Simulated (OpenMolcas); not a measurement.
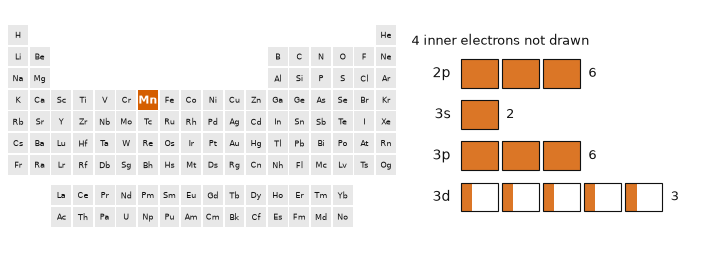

*Left, the place of manganese in the periodic table; right, the outer shells of the leading configuration of the lowest level: a box for each of the 2l + 1 orbitals, shaded by the share of the shell that is filled, with the electron count at the right.*

## Run report: Mn⁴⁺, multiconfigurational calculation

- system: Mn⁴⁺, among 4 point charges of −2.5 e at 1.91 Å, tetrahedron (Td), whose field is part of the energies.
- method: state-averaged CASSCF, active space 3 electrons in the shell 3d, basis ANO-RCC-VDZP, DKH2 scalar Hamiltonian, spin-orbit coupling by RASSI with atomic mean-field integrals (OpenMolcas)

**Summary**

- outcome: converged
- energy of the lowest spin-free term: −1164.64276 hartree
- energy of the lowest spin-orbit level: −1164.64518 hartree
- largest spread among components of a term: 0.0 cm⁻¹
- hardware: 1 thread of Intel Xeon (Sapphire Rapids), 176 GiB of memory available, shared host
- wall time: 19 s

**Notes**

Without dynamic correlation the splittings between terms come out too large, often by 20 to 50 %. Caveats: point charges lack covalency, field too small at true ligand charges.

**The input**
```
&GATEWAY
Coord
1

Mn 0.0 0.0 0.0
Basis=ANO-RCC-VDZP
Group=NoSym
NoMove
AngMom=0.0 0.0 0.0
AMFI
XField
4 Angstrom 0
1.102739 1.102739 1.102739 -2.500000
1.102739 -1.102739 -1.102739 -2.500000
-1.102739 1.102739 -1.102739 -2.500000
-1.102739 -1.102739 1.102739 -2.500000
&SEWARD
&RASSCF
FileOrb=start.orb
Symmetry=1
Spin=4
nActEl=3 0 0
Inactive=9
Ras2=5
CIRoot=10 10 1
SDav=10
CIMx=300
Iter=120 100
PrWF=0.3
OrbListing=Nothing
MaxOrb=0
>>> COPY $Project.JobIph JOB001
&RASSCF
FileOrb=start.orb
Symmetry=1
Spin=2
nActEl=3 0 0
Inactive=9
Ras2=5
CIRoot=40 40 1
SDav=40
CIMx=300
Iter=120 100
PrWF=0.3
OrbListing=Nothing
MaxOrb=0
>>> COPY $Project.JobIph JOB002
&RASSI
NrOfJobIphs=2 10 40
1 2 3 4 5 6 7 8 9 10
1 2 3 4 5 6 7 8 9 10 11 12 13 14 15 16 17 18 19 20 21 22 23 24 25 26 27
28 29 30 31 32 33 34 35 36 37 38 39 40
IphNames
JOB001
JOB002
EJob
SpinOrbit
DIPRint=1.0
SOCoupling=1000.0
Subsets=2
Property=9
'ANGMOM' 1 'ANGMOM' 2 'ANGMOM' 3 'MLTPL  1' 1 'MLTPL  1' 2 'MLTPL  1' 3
'AMFI' 1 'AMFI' 2 'AMFI' 3
SOProperty=3
'ANGMOM' 1 'ANGMOM' 2 'ANGMOM' 3
```

The file start.orb holds starting orbitals from an earlier step. A driver script formed the levels outside the program, from RASSI's spin-orbit matrix and the active-space energies, averaged over the components of each term or state.

Command:
```bash
OMP_NUM_THREADS=1 MOLCAS_MEM=1689 MOLCAS_PROJECT=a pymolcas a.inp > a.log  # once for each step of the input, in one work folder
```

**The program's output (extracts)**
```
--- SEWARD ---
Basis set label: MN.ANO-RCC...5S4P2D1F.

      Electronic valence basis set:
      ------------------
      Associated Effective Charge  25.000000 au
      Associated Actual Charge     25.000000 au
      Nuclear Model: Point charge

      Shell  nPrim  nBasis  Cartesian Spherical Contaminant
         s      21       5        X
         p      15       4        X
         d      10       2                 X
         f       6       1                 X
                  Relativistic Douglas-Kroll-Hess integrals:
                    - DKH order of Hamiltonian: 2
                    - DKH order of Properties : 0
                  Atomic mean-field integrals
--- RASSCF ---
Wave function specifications:
      -----------------------------

      Number of closed shell electrons          18
      Number of electrons in active shells       3
      Max number of holes in RAS1 space          0
      Max nr of electrons in RAS3 space          0
      Number of inactive orbitals                9
      Number of active orbitals                  5
      Number of secondary orbitals              20
      Spin quantum number                      1.5
      State symmetry                             1
Orbital specifications:
      -----------------------

      Symmetry species                           1
                                                 a
      Frozen orbitals                            0
      Inactive orbitals                          9
      Active orbitals                            5
      RAS1 orbitals                              0
      RAS2 orbitals                              5
      RAS3 orbitals                              0
      Secondary orbitals                        20
      Deleted orbitals                           0
      Number of basis functions                 34
      Number of CSFs                            10
      Number of root(s) required                10
      Iter CI   SX   CI       RASSCF       Energy    max ROT     max BLB   max BLB  Level Ln srch  Step   QN
          iter iter root      energy       change     param      element    value   shift minimum  type update
 Nr of preliminary CI iterations:   1
      Total energies have been shifted. Add                -1000.00 au
        1   1    7    0  -164.20207093    0.00E+00  -2.34E-01*   7  20 1 -5.90E-01*  0.00   0.00    SX    NO
        2   1    7    0  -164.59532388   -3.93E-01* -4.02E-02    8  21 1  2.08E-01*  0.00   0.00    SX    NO
        3   1    6    0  -164.60826018   -1.29E-02*  2.76E-02    7  20 1 -4.44E-02*  0.00   0.00    SX    NO
        4   1    6    0  -164.61029220   -2.03E-03* -1.24E-02    9  22 1  2.50E-02*  0.00   0.00    SX    NO
        5   1    6    0  -164.61073664   -4.44E-04* -4.50E-03    9  22 1 -1.18E-02*  0.00   0.66    QN   YES
        6   1    5    0  -164.61090717   -1.71E-04* -2.76E-04    9  22 1 -4.67E-04*  0.00   1.03    QN   YES
        7   1    5    0  -164.61090749   -3.21E-07*  1.12E-04    9  22 1  9.58E-05   0.00   0.81    QN   YES
        8   1    4    0  -164.61090753   -3.22E-08*  9.87E-06    9  10 1  1.11E-05   0.00   0.96    QN   YES
        9   1    3    0  -164.61090753   -4.02E-10   1.24E-06    8  13 1  3.71E-06   0.00   1.08    QN   YES
      Convergence after  9 iterations
       10   1    3    0  -164.61090753   -1.73E-11   1.24E-06    9  10 1  5.54E-07   0.00   1.08    QN   YES
      Natural orbitals and occupation numbers for root  1
      sym 1:   0.118722   0.881278   1.000000   0.118722   0.881278
      Natural orbitals and occupation numbers for root  2
      sym 1:   0.880938   0.119062   0.880938   0.119062   1.000000
      Natural orbitals and occupation numbers for root  3
      sym 1:   0.099531   0.099531   0.900469   0.900469   1.000000
::    RASSCF root number  1 Total energy:  -1164.64275935
::    RASSCF root number  2 Total energy:  -1164.64275935
::    RASSCF root number  3 Total energy:  -1164.64275935
::    RASSCF root number  4 Total energy:  -1164.63676185
::    RASSCF root number  5 Total energy:  -1164.63676185
::    RASSCF root number  6 Total energy:  -1164.63676185
::    RASSCF root number  7 Total energy:  -1164.62932298
::    RASSCF root number  8 Total energy:  -1164.54706289
::    RASSCF root number  9 Total energy:  -1164.54706289
::    RASSCF root number 10 Total energy:  -1164.54706289
--- RASSCF ---
Wave function specifications:
      -----------------------------

      Number of closed shell electrons          18
      Number of electrons in active shells       3
      Max number of holes in RAS1 space          0
      Max nr of electrons in RAS3 space          0
      Number of inactive orbitals                9
      Number of active orbitals                  5
      Number of secondary orbitals              20
      Spin quantum number                      0.5
      State symmetry                             1
Orbital specifications:
      -----------------------

      Symmetry species                           1
                                                 a
      Frozen orbitals                            0
      Inactive orbitals                          9
      Active orbitals                            5
      RAS1 orbitals                              0
      RAS2 orbitals                              5
      RAS3 orbitals                              0
      Secondary orbitals                        20
      Deleted orbitals                           0
      Number of basis functions                 34
      Number of CSFs                            40
      Number of root(s) required                40
      Iter CI   SX   CI       RASSCF       Energy    max ROT     max BLB   max BLB  Level Ln srch  Step   QN
          iter iter root      energy       change     param      element    value   shift minimum  type update
 Nr of preliminary CI iterations:   1
      Total energies have been shifted. Add                -1000.00 au
        1   1    6    0  -164.47764512    0.00E+00  -1.59E-02   14  27 1 -1.23E-02*  0.00   0.00    SX    NO
        2   1    6    0  -164.47831252   -6.67E-04*  5.03E-03    9  22 1 -1.21E-02*  0.00   0.00    SX    NO
        3   1    6    0  -164.47839985   -8.73E-05* -2.51E-03    9  22 1  4.95E-03*  0.00   0.00    SX    NO
        4   1    5    0  -164.47841942   -1.96E-05* -1.18E-03    9  22 1 -2.41E-03*  0.00   0.00    SX    NO
        5   1    5    0  -164.47842407   -4.65E-06*  3.83E-04    9  22 1  1.16E-03*  0.00   0.67    QN   YES
        6   1    4    0  -164.47842552   -1.45E-06* -7.86E-06    9  22 1  6.24E-06   0.00   1.00    QN   YES
        7   1    3    0  -164.47842552   -1.01E-10   2.07E-06    9  22 1 -1.44E-06   0.00   0.77    QN   YES
      Convergence after  7 iterations
        8   1    3    0  -164.47842552   -1.30E-11   2.07E-06    7  13 1 -1.95E-07   0.00   0.77    QN   YES
      Natural orbitals and occupation numbers for root  1
      sym 1:   0.287768   0.324316   1.250618   0.388190   0.749107
      Natural orbitals and occupation numbers for root  2
      sym 1:   0.379081   0.342533   0.749107   0.278660   1.250618
      Natural orbitals and occupation numbers for root  3
      sym 1:   0.560610   0.472205   0.876698   0.471920   0.618568
::    RASSCF root number  1 Total energy:  -1164.54827491
::    RASSCF root number  2 Total energy:  -1164.54827491
::    RASSCF root number  3 Total energy:  -1164.54728789
::    RASSCF root number  4 Total energy:  -1164.54728789
::    RASSCF root number  5 Total energy:  -1164.54728789
::    RASSCF root number  6 Total energy:  -1164.54566991
::    RASSCF root number  7 Total energy:  -1164.54566991
::    RASSCF root number  8 Total energy:  -1164.54566991
::    RASSCF root number  9 Total energy:  -1164.54366556
::    RASSCF root number 10 Total energy:  -1164.51852041
::    RASSCF root number 11 Total energy:  -1164.51852041
::    RASSCF root number 12 Total energy:  -1164.51852041
::    RASSCF root number 13 Total energy:  -1164.51642910
::    RASSCF root number 14 Total energy:  -1164.51642910
::    RASSCF root number 15 Total energy:  -1164.51642910
::    RASSCF root number 16 Total energy:  -1164.51548548
::    RASSCF root number 17 Total energy:  -1164.51548548
::    RASSCF root number 18 Total energy:  -1164.51548548
::    RASSCF root number 19 Total energy:  -1164.51499640
::    RASSCF root number 20 Total energy:  -1164.51499640
::    RASSCF root number 21 Total energy:  -1164.50985607
::    RASSCF root number 22 Total energy:  -1164.50985607
::    RASSCF root number 23 Total energy:  -1164.50985607
::    RASSCF root number 24 Total energy:  -1164.50381132
::    RASSCF root number 25 Total energy:  -1164.50381132
::    RASSCF root number 26 Total energy:  -1164.50238006
::    RASSCF root number 27 Total energy:  -1164.50238006
::    RASSCF root number 28 Total energy:  -1164.50238006
::    RASSCF root number 29 Total energy:  -1164.42571033
::    RASSCF root number 30 Total energy:  -1164.42571033
--- RASSI ---
SPIN-FREE ENERGIES:
  (Shifted by EMIN (a.u.) =      -1164.6427593549)

 SF State       Relative EMIN(au)   Rel lowest level(eV)    D:o, cm**(-1)      L_eff

     1             0.0000000000        0.0000000000              0.0000         3.0
     2             0.0000000000        0.0000000000              0.0000         3.0
     3             0.0000000000        0.0000000000              0.0000         3.0
     4             0.0059975075        0.1632004941           1316.3008         3.0
     5             0.0059975075        0.1632004941           1316.3008         3.0
     6             0.0059975075        0.1632004941           1316.3008         3.0
     7             0.0134363764        0.3656224284           2948.9438         3.0
    11             0.0944844406        2.5710526071          20736.9378         4.0
    12             0.0944844406        2.5710526071          20736.9378         4.0
    13             0.0954714636        2.5979108718          20953.5643         4.0
    14             0.0954714636        2.5979108718          20953.5643         4.0
    15             0.0954714636        2.5979108718          20953.5643         4.0
    10             0.0956964602        2.6040333409          21002.9453         1.0
     8             0.0956964602        2.6040333409          21002.9453         1.0
     9             0.0956964602        2.6040333409          21002.9453         1.0
    16             0.0970894427        2.6419383253          21308.6696         4.0
    17             0.0970894427        2.6419383253          21308.6696         4.0
    18             0.0970894427        2.6419383253          21308.6696         4.0
    19             0.0990937955        2.6964795452          21748.5742         4.0
    20             0.1242389414        3.3807138215          27267.2959         3.0
    21             0.1242389414        3.3807138215          27267.2959         3.0
    22             0.1242389414        3.3807138215          27267.2959         3.0
    23             0.1263302534        3.4376213186          27726.2858         5.0
    24             0.1263302534        3.4376213186          27726.2858         5.0
    25             0.1263302534        3.4376213186          27726.2858         5.0
    26             0.1272738791        3.4632986836          27933.3877         4.8
    27             0.1272738791        3.4632986836          27933.3877         4.8
    28             0.1272738791        3.4632986836          27933.3877         4.8
    29             0.1277629546        3.4766071044          28040.7274         4.9
    30             0.1277629546        3.4766071044          28040.7274         4.9
    31             0.1329032835        3.6164825817          29168.8992         4.0
    32             0.1329032835        3.6164825817          29168.8992         4.0
    33             0.1329032835        3.6164825817          29168.8992         4.0
    34             0.1389480326        3.7809685820          30495.5682         2.1
    35             0.1389480326        3.7809685820          30495.5682         2.1
    36             0.1403792978        3.8199152942          30809.6946         2.4
    37             0.1403792978        3.8199152942          30809.6946         2.4
    38             0.1403792978        3.8199152942          30809.6946         2.4
    39             0.2170490235        5.9062048132          47636.7544         3.0
    40             0.2170490235        5.9062048132          47636.7544         3.0
Eigenvalues of complex Hamiltonian:
   -----------------------------------
  (Shifted by EMIN (a.u.) =      -1164.6427593549)

 SO State       Relative EMIN(au)   Rel lowest level(eV)    D:o, cm**(-1)     J-value

     1            -0.0024157771        0.0000000000              0.0000         1.6
     2            -0.0024157771        0.0000000000              0.0000         1.7
     3            -0.0024157771        0.0000000000              0.0000         1.7
     4            -0.0024157771        0.0000000000              0.0000         1.7
     5            -0.0016837520        0.0199194189            160.6609         2.2
     6            -0.0016837520        0.0199194189            160.6609         2.2
     7             0.0002878788        0.0735702246            593.3839         2.6
     8             0.0002878788        0.0735702246            593.3839         2.6
     9             0.0002878788        0.0735702246            593.3839         2.7
    10             0.0002878788        0.0735702246            593.3839         2.8
    11             0.0020881462        0.1225579959            988.4969         3.3
    12             0.0020881462        0.1225579959            988.4969         3.3
    13             0.0053193507        0.2104835497           1697.6643         2.6
    14             0.0053193507        0.2104835497           1697.6643         2.6
    15             0.0053844372        0.2122546447           1711.9492         2.6
    16             0.0053844372        0.2122546447           1711.9492         2.6
    17             0.0053844372        0.2122546447           1711.9492         2.5
    18             0.0053844372        0.2122546447           1711.9492         2.6
    19             0.0067008308        0.2480755375           2000.8641         3.1
    20             0.0067008308        0.2480755375           2000.8641         3.1
    21             0.0073110174        0.2646795629           2134.7846         2.9
    22             0.0073110174        0.2646795629           2134.7846         3.8
    23             0.0073110174        0.2646795629           2134.7846         3.8
    24             0.0073110174        0.2646795629           2134.7846         2.9
    25             0.0141149280        0.4498234006           3628.0704         2.9
    26             0.0141149280        0.4498234006           3628.0704         3.5
    27             0.0141149280        0.4498234006           3628.0704         3.5
    28             0.0141149280        0.4498234006           3628.0704         2.9
    29             0.0935570324        2.6115531888          21063.5970         3.3
    30             0.0935570324        2.6115531888          21063.5970         3.3
    31             0.0935570324        2.6115531888          21063.5970         2.6
    32             0.0935570324        2.6115531888          21063.5970         2.6
    33             0.0938865979        2.6205211234          21135.9283         0.4
    34             0.0938865979        2.6205211234          21135.9283         0.4
    35             0.0940111868        2.6239113581          21163.2723         2.8
    36             0.0940111868        2.6239113581          21163.2723         2.8
    37             0.0945815552        2.6394318729          21288.4537         1.4
    38             0.0945815552        2.6394318729          21288.4537         1.2
    39             0.0945815552        2.6394318729          21288.4537         1.0
    40             0.0945815552        2.6394318729          21288.4537         1.2
    41             0.0960094989        2.6782882008          21601.8512         3.0
Weights of the five most important spin-orbit-free states for each spin-orbit state.

 SO State  Total energy (au)           Spin-free states, spin, and weights
 -------------------------------------------------------------------------------------------------------
    1        -0.002416       3 1.5  0.4920    2 1.5  0.2490    1 1.5  0.1611    6 1.5  0.0366    5 1.5  0.0345
    2        -0.002416       3 1.5  0.3855    1 1.5  0.3089    2 1.5  0.2078    4 1.5  0.0433    5 1.5  0.0414
    3        -0.002416       1 1.5  0.3987    2 1.5  0.3425    3 1.5  0.1609    6 1.5  0.0452    4 1.5  0.0286
    4        -0.002416       2 1.5  0.4035    1 1.5  0.3342    3 1.5  0.1645    6 1.5  0.0347    4 1.5  0.0312
    5        -0.001684       2 1.5  0.3248    1 1.5  0.3248    3 1.5  0.3248    5 1.5  0.0085    6 1.5  0.0085
    6        -0.001684       1 1.5  0.3248    3 1.5  0.3248    2 1.5  0.3248    5 1.5  0.0085    6 1.5  0.0085
    7         0.000288       3 1.5  0.5023    1 1.5  0.2597    2 1.5  0.1385    5 1.5  0.0394    6 1.5  0.0335
    8         0.000288       2 1.5  0.5345    3 1.5  0.2311    1 1.5  0.1348    6 1.5  0.0395    4 1.5  0.0362
    9         0.000288       2 1.5  0.4510    1 1.5  0.3637    3 1.5  0.0856    4 1.5  0.0400    6 1.5  0.0321
   10         0.000288       1 1.5  0.4423    3 1.5  0.3815    2 1.5  0.0765    5 1.5  0.0433    4 1.5  0.0292
   11         0.002088       3 1.5  0.3143    1 1.5  0.3143    2 1.5  0.3143    4 1.5  0.0188    5 1.5  0.0188
   12         0.002088       1 1.5  0.3143    2 1.5  0.3143    3 1.5  0.3143    6 1.5  0.0188    4 1.5  0.0188
```

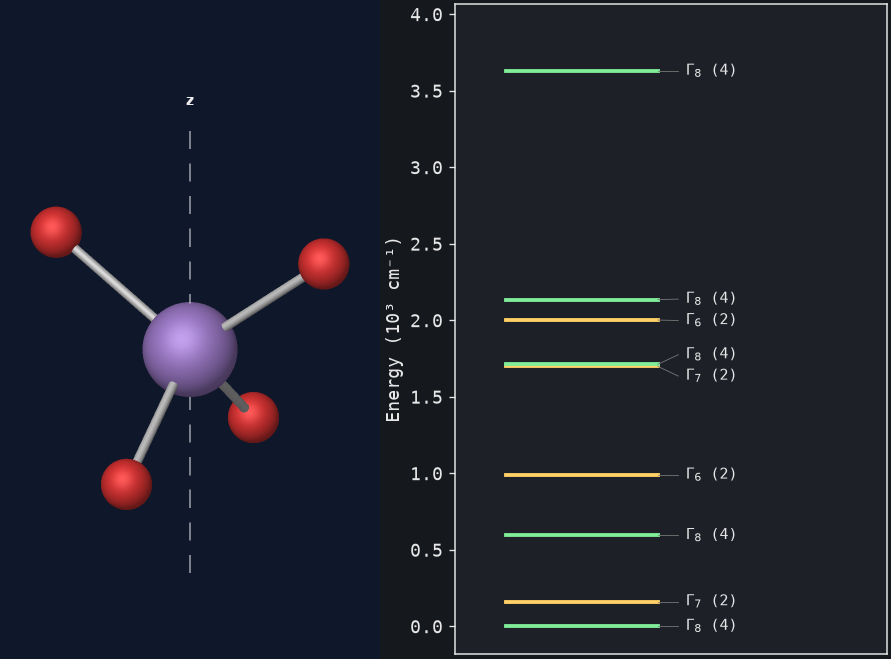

*Mn⁴⁺ (3d³) among 4 point charges of −2.5 e at 1.91 Å, arranged as: tetrahedron (Td), with its levels. Labels give the representation in O, Td, D4 or D3 as the site allows (double group for half-integer spin) where it could be assigned and, in brackets, the degeneracy; spin-free states, where drawn, share the zero of the spin-orbit levels.*

The ground level is Γ₈, 4-fold degenerate, 100 % from states of spin multiplicity 4. The next level lies at 161 cm⁻¹ (Γ₇).
